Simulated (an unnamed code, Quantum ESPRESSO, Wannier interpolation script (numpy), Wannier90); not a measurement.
# FeCo: intrinsic Hall effects, part 2 of 3

Wanted: a Wannier model of FeCo with spin–orbit coupling, checked against the run, and its Hall response.

Quantum ESPRESSO and Wannier90; PBE, plane waves, spinors with spin–orbit coupling; Wannier interpolation.

So far. Step 2 (The state with spin–orbit coupling): The run ends ferromagnetic, in the typed pattern.

## Step 7: Check of the interpolation

Level of this step: PBE plane-wave DFT on spinors with spin-orbit coupling, PseudoDojo norm-conserving fully relativistic potentials; Wannier interpolation (Wannier90).

Before any sum the model is held against the path.

Input file w.win:

```
(the same file with)
geninterp = true
```

Command:

```
OMP_NUM_THREADS=1 postw90.x w > geninterp.out
```

What it wrote:

```text
[excerpt: banners, tables of k-points and intermediate centres left out]
                                    SYSTEM
                                    ------
                              Lattice Vectors (Ang)
                    a_1     2.857000   0.000000   0.000000
                    a_2     0.000000   2.857000   0.000000
                    a_3     0.000000   0.000000   2.857000
                   Unit Cell Volume:      23.32012  (Ang^3)
                        Reciprocal-Space Vectors (Ang^-1)
                    b_1     2.199225   0.000000   0.000000
                    b_2     0.000000   2.199225   0.000000
                    b_3     0.000000   0.000000   2.199225
 *----------------------------------------------------------------------------*
 |   Site       Fractional Coordinate          Cartesian Coordinate (Ang)     |
 +----------------------------------------------------------------------------+
 | fe   1   0.50000   0.50000   0.50000   |    1.42850   1.42850   1.42850    |
 | co   1   0.00000   0.00000   0.00000   |    0.00000   0.00000   0.00000    |
 *----------------------------------------------------------------------------*
 *-------------------------------- POSTW90 -----------------------------------*
 |  Number of Wannier Functions               :                36             |
 |  Number of electrons per state             :                 1             |
 |  Scissor shift applied to conduction bands :             0.000             |
 |  Number of valence bands                   :       not defined             |
 |  Fermi energy (eV)                         :             0.000             |
 |  Output verbosity (1=low, 5=high)          :                 1             |
 |  Timing Level (1=low, 5=high)              :                 1             |
[... cut ...]
 |  Global interpolation k-points defined     :                 F             |
 *----------------------------------------------------------------------------*
 *----------------------------------------------------------------------------*
 *------------------------Generic Band Interpolation--------------------------*
 |  Compute Properties at given k-points      :                 T             |
 |  Calculate band gradients                  :                 F             |
 |  Write data into a single file             :                 T             |
 *----------------------------------------------------------------------------*
 *---------------------------------- K-MESH ----------------------------------*
 +----------------------------------------------------------------------------+
 |                    Distance to Nearest-Neighbour Shells                    |
 |                    ------------------------------------                    |
 |          Shell             Distance (Ang^-1)          Multiplicity         |
 |          -----             -----------------          ------------         |
 +----------------------------------------------------------------------------+
 | The b-vectors are chosen automatically                                     |
 | The following shells are used:                       1                     |
 +----------------------------------------------------------------------------+
 |                        Shell   # Nearest-Neighbours                        |
 |                        -----   --------------------                        |
 |                          1               6                                 |
 +----------------------------------------------------------------------------+
 | Completeness relation is fully satisfied [Eq. (B1), PRB 56, 12847 (1997)]  |
 +----------------------------------------------------------------------------+
 |                  b_k Vectors (Ang^-1) and Weights (Ang^2)                  |
 |                  ----------------------------------------                  |
 |            No.         b_k(x)      b_k(y)      b_k(z)        w_b           |
 |            ---        --------------------------------     --------        |
 +----------------------------------------------------------------------------+
 |                           b_k Directions (Ang^-1)                          |
 |                           -----------------------                          |
 |            No.           x           y           z                         |
 |            ---        --------------------------------                     |
 +----------------------------------------------------------------------------+
 Reading restart information from file w.chk :
 written on   at 19:30:40 ... done
 *---------------------------------------------------------------------------*
 |                      Generic Band Interpolation routines                  |
 *---------------------------------------------------------------------------*
 |                                All done.                                  |
 *---------------------------------------------------------------------------*
 *===========================================================================*
 *===========================================================================*
 All done: postw90 exiting
```

Wannier model against the run's bands. The electronic bands at the labelled points (eV, zero at the Fermi level; # counts the bands kept):

| point | #14 | #15 | #16 | #17 | #18 | #19 | #20 | #21 |
| --- | --- | --- | --- | --- | --- | --- | --- | --- |
| Γ | -1.12 | -1.11 | -1.06 | -1.02 | 0.82 | 0.82 | 1.51 | 1.55 |
| X | -1.20 | -1.12 | -1.11 | -0.98 | -0.86 | -0.37 | -0.29 | -0.25 |
| M | -0.83 | -0.33 | -0.33 | -0.31 | -0.31 | 0.50 | 0.56 | 0.83 |
| Γ | -1.12 | -1.11 | -1.06 | -1.02 | 0.82 | 0.82 | 1.51 | 1.55 |
| R | -2.00 | -1.97 | -1.97 | 0.61 | 0.61 | 1.58 | 1.58 | 8.59 |
| X | -1.20 | -1.12 | -1.11 | -0.98 | -0.86 | -0.37 | -0.29 | -0.25 |

The same for DFT:

| point | #14 | #15 | #16 | #17 | #18 | #19 | #20 | #21 |
| --- | --- | --- | --- | --- | --- | --- | --- | --- |
| Γ | -1.12 | -1.11 | -1.06 | -1.02 | 0.82 | 0.82 | 1.51 | 1.55 |
| X | -1.20 | -1.12 | -1.11 | -1.00 | -0.87 | -0.38 | -0.28 | -0.25 |
| M | -0.83 | -0.31 | -0.31 | -0.29 | -0.29 | 0.51 | 0.57 | 0.83 |
| Γ | -1.12 | -1.11 | -1.06 | -1.02 | 0.82 | 0.82 | 1.51 | 1.55 |
| R | -2.01 | -1.98 | -1.97 | 0.61 | 0.61 | 1.58 | 1.58 | 7.38 |
| X | -1.20 | -1.12 | -1.11 | -1.00 | -0.87 | -0.38 | -0.28 | -0.25 |

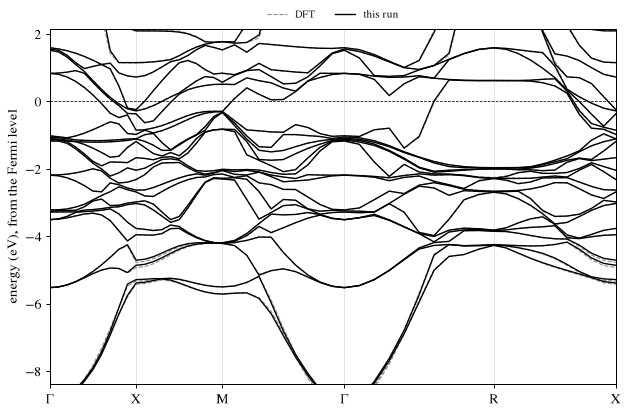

Electronic bands along the path; dashed: DFT.

This step gave:

```
miss along the path near the Fermi energy, r.m.s.  : 0.0084 eV
miss along the path near the Fermi energy, largest : 0.085 eV
```

## Step 8: Hall conductivity by postw90

postw90 sums the same curvature point by point at zero temperature, here on a coarse mesh as a check of size and sign.

Input file w.win:

```
(the same file with)
berry = true
berry_task = ahc
berry_kmesh = 20 20 20
berry_curv_adpt_kmesh = 5
berry_curv_adpt_kmesh_thresh = 100
fermi_energy_min = 17.4145
fermi_energy_max = 19.4145
fermi_energy_step = 0.1
```

Command:

```
OMP_NUM_THREADS=1 mpirun -n 4 postw90.x w > ahc.out
```

What it wrote:

```text
[excerpt: banners, tables of k-points and intermediate centres left out]
                                    SYSTEM
                                    ------
                              Lattice Vectors (Ang)
                    a_1     2.857000   0.000000   0.000000
                    a_2     0.000000   2.857000   0.000000
                    a_3     0.000000   0.000000   2.857000
                   Unit Cell Volume:      23.32012  (Ang^3)
                        Reciprocal-Space Vectors (Ang^-1)
                    b_1     2.199225   0.000000   0.000000
                    b_2     0.000000   2.199225   0.000000
                    b_3     0.000000   0.000000   2.199225
 *----------------------------------------------------------------------------*
 |   Site       Fractional Coordinate          Cartesian Coordinate (Ang)     |
 +----------------------------------------------------------------------------+
 | fe   1   0.50000   0.50000   0.50000   |    1.42850   1.42850   1.42850    |
 | co   1   0.00000   0.00000   0.00000   |    0.00000   0.00000   0.00000    |
 *----------------------------------------------------------------------------*
 *-------------------------------- POSTW90 -----------------------------------*
 |  Number of Wannier Functions               :                36             |
 |  Number of electrons per state             :                 1             |
 |  Scissor shift applied to conduction bands :             0.000             |
 |  Number of valence bands                   :       not defined             |
 |  Fermi energy     :      21 steps from   17.415 to   19.415 eV             |
 |  Output verbosity (1=low, 5=high)          :                 1             |
 |  Timing Level (1=low, 5=high)              :                 1             |
[... cut ...]
 ==========   -99.7878   -99.7878    -0.0000
 Fermi energy (ev):   18.4145
  Points triggering refinement:   12( 0.15%)
 AHC (S/cm)       x          y          z
 ==========  -195.6317  -195.6317    -0.0000
 Fermi energy (ev):   18.5145
  Points triggering refinement:   24( 0.30%)
 AHC (S/cm)       x          y          z
 ==========   -58.8376   -58.8376    -0.0000
 Fermi energy (ev):   18.6145
  Points triggering refinement:    8( 0.10%)
 AHC (S/cm)       x          y          z
 ==========    48.3219    48.3219    -0.0000
 Fermi energy (ev):   18.7145
  Points triggering refinement:   76( 0.95%)
 AHC (S/cm)       x          y          z
 ==========  -105.3059  -105.3059     0.0000
 Fermi energy (ev):   18.8145
  Points triggering refinement:   20( 0.25%)
 AHC (S/cm)       x          y          z
 ==========  -307.1557  -307.1557     0.0000
 Fermi energy (ev):   18.9145
  Points triggering refinement:   88( 1.10%)
 AHC (S/cm)       x          y          z
 ========== -3023.3650 -3023.3650    -0.0001
 Fermi energy (ev):   19.0145
  Points triggering refinement:   18( 0.23%)
 AHC (S/cm)       x          y          z
 ==========  -166.4483  -166.4483     0.0000
 Fermi energy (ev):   19.1145
  Points triggering refinement:   44( 0.55%)
 AHC (S/cm)       x          y          z
 ==========   256.2507   256.2507    -0.0000
 Fermi energy (ev):   19.2145
  Points triggering refinement:   72( 0.90%)
 AHC (S/cm)       x          y          z
 ==========    86.7085    86.7085     0.0000
 Fermi energy (ev):   19.3145
  Points triggering refinement:   12( 0.15%)
 AHC (S/cm)       x          y          z
 ==========   392.6733   392.6733    -0.0000
 Fermi energy (ev):   19.4145
  Points triggering refinement:   20( 0.25%)
 AHC (S/cm)       x          y          z
 ==========  -224.0621  -224.0621    -0.0000
 *===========================================================================*
 *===========================================================================*
 All done: postw90 exiting
```

T = 0 K, mesh [20, 20, 20]. The anomalous Hall conductivity, yz = zx by shift of the Fermi energy, zero at the Fermi energy typed for the model:

| shift of the Fermi energy (eV) | anomalous Hall conductivity, yz = zx (S/cm) |
| --- | --- |
| -1.000 | -236 |
| -0.900 | -128 |
| -0.800 | -150 |
| -0.700 | -106 |
| -0.600 | -24.8 |
| -0.500 | -75.3 |
| -0.400 | -36 |
| -0.300 | -47.5 |
| -0.200 | -73.1 |
| -0.100 | -99.8 |
| 0.000 | -196 |
| 0.100 | -58.8 |
| 0.200 | 48.3 |
| 0.300 | -105 |
| 0.400 | -307 |
| 0.500 | -3023 |
| 0.600 | -166 |
| 0.700 | 256 |
| 0.800 | 86.7 |
| 0.900 | 393 |
| 1.000 | -224 |

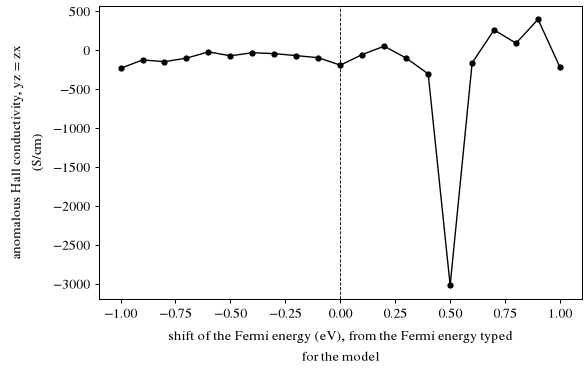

Anomalous Hall conductivity, yz = zx, plotted against shift of the Fermi energy.

The scan is centred on the Fermi energy typed for the model. At zero temperature and on this coarse mesh it is a rough check: at zero shift it gives (-196, -196, 0) S/cm, and the dense sum at 300 K, made further on, gives (-156, -156, 0).

## Step 9: Sums over the zone

Now the model is summed over the zone. Several meshes show the convergence; the finer ones use the symmetry of the state to skip equivalent points.

A script takes Wannier90's subspace and gauge as they are, with no iterations of its own, and reads the exact spin matrices. Pairs of states closer than 0.02 eV are damped in the spin and orbital sums (the key broadening serves the optics alone). Meshes are rounded to multiples of the Wannier mesh, and the results are averaged over the point group, which imposes its zeros and equalities. The key l_leaves_out drops the listed p shells from the orbital operator. Vectors are given as (σ_yz, σ_zx, σ_xy). The axis is that of the majority spin, which the programs print as a positive magnetization (up less down electrons); the magnetic moment of electrons points against their spin, so papers that count along it give the other sign.

Input file berry.in:

```
seed = w
model = wannier90
reduce_mesh = true
fermi_energy = 18.41455
temperature = 300
threads = 4
electrons = 17
moments = 2.031 2.031 0.000  1.288 1.288 0.000
meshes = 25 25 25  50 50 50  75 75 75
outer_window = 9.12 68.37
frozen_window = 9.12 21.41
l_leaves_out = 2 5  # p shells of the metals
broadening = 0.05
plane = -0.0 -0.5 -0.5  0 1 0  0 0 1
plane_points = 61
node_window = 0.2
node_mesh = 14
```

Command:

```
python berry.py berry.in
```

What it wrote:

```text
Wannier interpolation of Berry-phase quantities

 bands 74, functions 36, k-points 125 (5 5 5), neighbours 6
 states in the outer window: 64 to 73; frozen: 20 to 24
 subspace: Omega_I = 19.6681 A^2 [...]; least singular value of the projections 2.53e-01; [...]; share on the trial orbitals 0.9804
 total spread 36.0492 A^2
   n      centre (A)                     spread (A^2)
   1    1.4285    1.4285    1.4285     1.6764
   2    1.4285    1.4285    1.4285     1.6764
   3    1.4285    1.4285    1.4285     1.6089
   4    1.4285    1.4285    1.4285     1.6089
   5    1.4285    1.4285    1.4285     1.6090
   6    1.4285    1.4285    1.4285     1.6090
[...]
sums are averaged over 8 operations of the point group (4 with time reversal)
 Fermi level of the model for 17 electrons at 300 K: 18.4161 eV (+2 meV from the typed one)
 model ready after 28 s

 anomalous Hall conductivity at the Fermi level (S/cm)
   mesh            T = 0: yz          zx          xy    |  T: yz          zx          xy       seconds   points summed
   25   25   25       -356.9      -356.9         0.0  |      -169.2      -169.2         0.0      25.6     15625
   50   50   50       -171.2      -171.2         0.0  |      -176.4      -176.4         0.0      36.6     23250
   75   75   75       -170.6      -170.6         0.0  |      -155.5      -155.5         0.0     100.5     64000
 mesh 25 25 25: spin Hall z:xy x:yz y:zx     535.6     372.4     294.0; orbital    1659.0    1630.7    1687.5; Nernst   0.289   0.289   0.000
 mesh 50 50 50: spin Hall z:xy x:yz y:zx     513.7     313.6     293.1; orbital    1655.0    1669.2    1687.5; Nernst  -0.068  -0.068   0.000
 mesh 75 75 75: spin Hall z:xy x:yz y:zx     536.8     312.5     292.3; orbital    1622.8    1635.9    1654.0; Nernst  -0.165  -0.165   0.000
 largest part removed by the averaging on the shifted mesh 25 25 25 (noise of model and mesh): ahc 16, shc 65, ohc 38

 at the Fermi level, T = 300 K: states below 16.999, density of states 1.253 /eV a cell
 anomalous Nernst conductivity yz zx xy (A/(m K)):    -0.165    -0.165     0.000
 plasma energies xx yy zz (eV):    6.345    6.345    6.386
 spin moment of the model (muB):    3.261    3.261    0.000
 orbital moment about the atoms (muB):   0.1034   0.1034   0.0000
 spin Hall conductivity ((hbar/e) S/cm); rows current, columns field
   x         0.0        0.0      314.3
             0.0        0.0      312.5
          -302.6     -292.3        0.0
   y         0.0        0.0     -312.5
             0.0        0.0     -314.3
           292.3      302.6        0.0
   z        37.6      536.8        0.0
          -536.8      -37.6        0.0
             0.0        0.0        0.0
 orbital (atom-centred) Hall conductivity ((hbar/e) S/cm); rows current, columns field
   x         0.0        0.0       19.8
             0.0        0.0     1635.9
             2.1    -1654.0        0.0
   y         0.0        0.0    -1635.9
             0.0        0.0      -19.8
          1654.0       -2.1        0.0
   z         0.4     1622.8        0.0
         -1622.8       -0.4        0.0
             0.0        0.0        0.0
[...]
curvature map on 61 x 61 points: largest |Omega| x y z (A^2)        9.5       48.3      200.2

 touching points of neighbouring bands within 0.2 eV: 7 found (10 s; the search isn't exhaustive)
    k (fractional)              lower band  E-EF (eV)  Chern number
  -0.0004   0.0004   0.3930       19      -0.080 line or unresolved
   0.0033  -0.0033  -0.3861       19      -0.055 line or unresolved
   0.0722  -0.0722  -0.2721       18       0.188 line or unresolved
  -0.0722   0.0722  -0.2721       18       0.188 line or unresolved
  -0.0108   0.4426   0.0000       20      -0.181       +1
   0.4426  -0.0108   0.0000       20      -0.181       +1
  -0.0035   0.0035   0.3856       19      -0.053 line or unresolved

 done after 216 s
```

The job ended after 3.6 min (4 threads; peak memory 0.6 GiB).

The model follows the run's bands within 1.5 eV of the Fermi energy to 8.4 meV r.m.s. and 85 meV at worst, inside the 50 and 400 meV that were set as limits.

On the meshes from coarse to fine the Hall conductivity along the spin axis at 300 K reads -239, -249 and -220 S/cm. The last step changes it by about 13 %, so the sum is not converged.

T = 300 K, mesh [75, 75, 75]. The anomalous Hall conductivity, yz = zx by shift of the Fermi energy, zero at the neutral filling:

| shift of the Fermi energy (eV) | anomalous Hall conductivity, yz = zx (S/cm) |
| --- | --- |
| -1.50 | 596 |
| -1.25 | -293 |
| -1.00 | -332 |
| -0.75 | -182 |
| -0.50 | -93.9 |
| -0.25 | -117 |
| 0.00 | -155 |
| 0.25 | 39.3 |
| 0.50 | -592 |
| 0.75 | 174 |
| 1.00 | 31.1 |
| 1.25 | 16.6 |
| 1.50 | -125 |

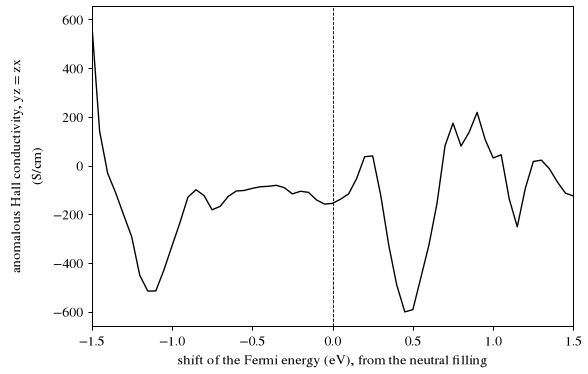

Anomalous Hall conductivity, yz = zx against shift of the Fermi energy.

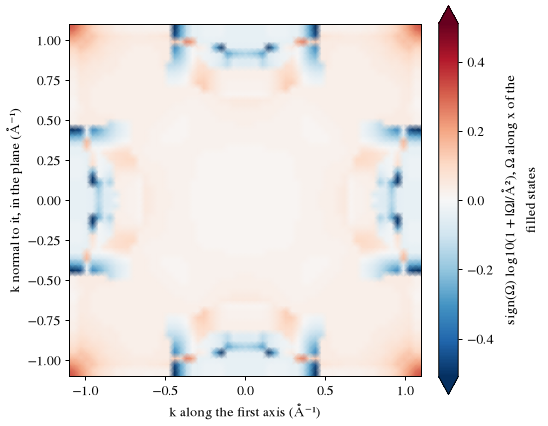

Sign(Ω) log10(1 + |Ω|/Å²), Ω along x of the filled states over k along [0.0, 1.0, 0.0] and k along [0.0, 0.0, 1.0].

Touching points found near the Fermi energy:

| k1 | k2 | k3 | lower band of the model | E - EF (eV) | Chern number (0: line or unresolved) |
| --- | --- | --- | --- | --- | --- |
| -4.00e-4 | 4.00e-4 | 0.393 | 19 | -0.08 | 0 |
| 0.0033 | -0.0033 | -0.3861 | 19 | -0.055 | 0 |
| 0.0722 | -0.0722 | -0.2721 | 18 | 0.188 | 0 |
| -0.0722 | 0.0722 | -0.2721 | 18 | 0.188 | 0 |
| -0.0108 | 0.4426 | 0 | 20 | -0.181 | 1 |
| 0.4426 | -0.0108 | 0 | 20 | -0.181 | 1 |
| -0.0035 | 0.0035 | 0.3856 | 19 | -0.053 | 0 |

Lorentzian half width 0.05 eV; sound only where both levels lie in the frozen window. The interband conductivity by photon energy:

| photon energy (eV) | Re xx = Re yy (S/cm) | Re zz (S/cm) | Re yz = Re zx (S/cm) | Im yz = Im zx (S/cm) |
| --- | --- | --- | --- | --- |
| 0.000 | 2377 | 2126 | -130 | 0 |
| 0.500 | 951 | 918 | -68 | -16 |
| 1.000 | 5221 | 5201 | -308 | 72 |
| 1.500 | 4546 | 4555 | -245 | -62 |
| 2.000 | 6815 | 6819 | -207 | -239 |
| 2.500 | 10508 | 10520 | 122 | -269 |
| 3.000 | 7768 | 7780 | 58 | -128 |
| 3.500 | 5941 | 5935 | 77 | -89 |
| 4.000 | 3783 | 3781 | 64 | -56 |
| 4.500 | 2979 | 2981 | 46 | -55 |
| 5.000 | 2528 | 2527 | 52 | -40 |
| 5.500 | 2751 | 2747 | 63 | -38 |
| 6.000 | 2570 | 2568 | 83 | -17 |

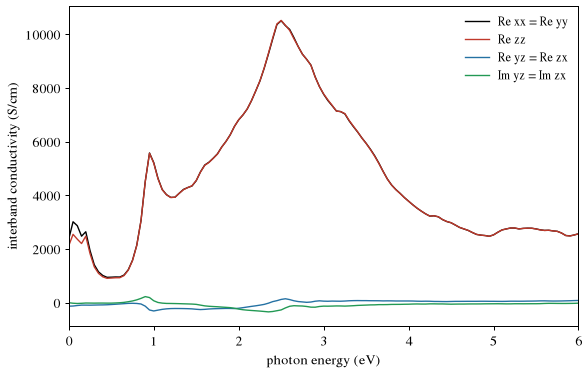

Interband conductivity, plotted against photon energy.

[end of part 2 of 3]

[Logs and program files are shortened in this print: banners, set-up blocks, solver, clock and traceback lines can be left out without a mark of their own.]

[Logs are printed without paths, hosts, clocks, repeated set-up lines and the standing remarks that a program may print on its own settings, such as how far it seeks lower states.]

[Hosts, paths, dates, database ids (printed as entryN), source tags and the programs' standing remarks are cut or masked in the printed files.]

[Where a cell is said to come from a database of computed structures, the database is the Materials Project.]

[Lattice constants of own cells that a recipe calls measured were typed without a cited source.]

[This study's Quantum ESPRESSO runs used version 7.5.]
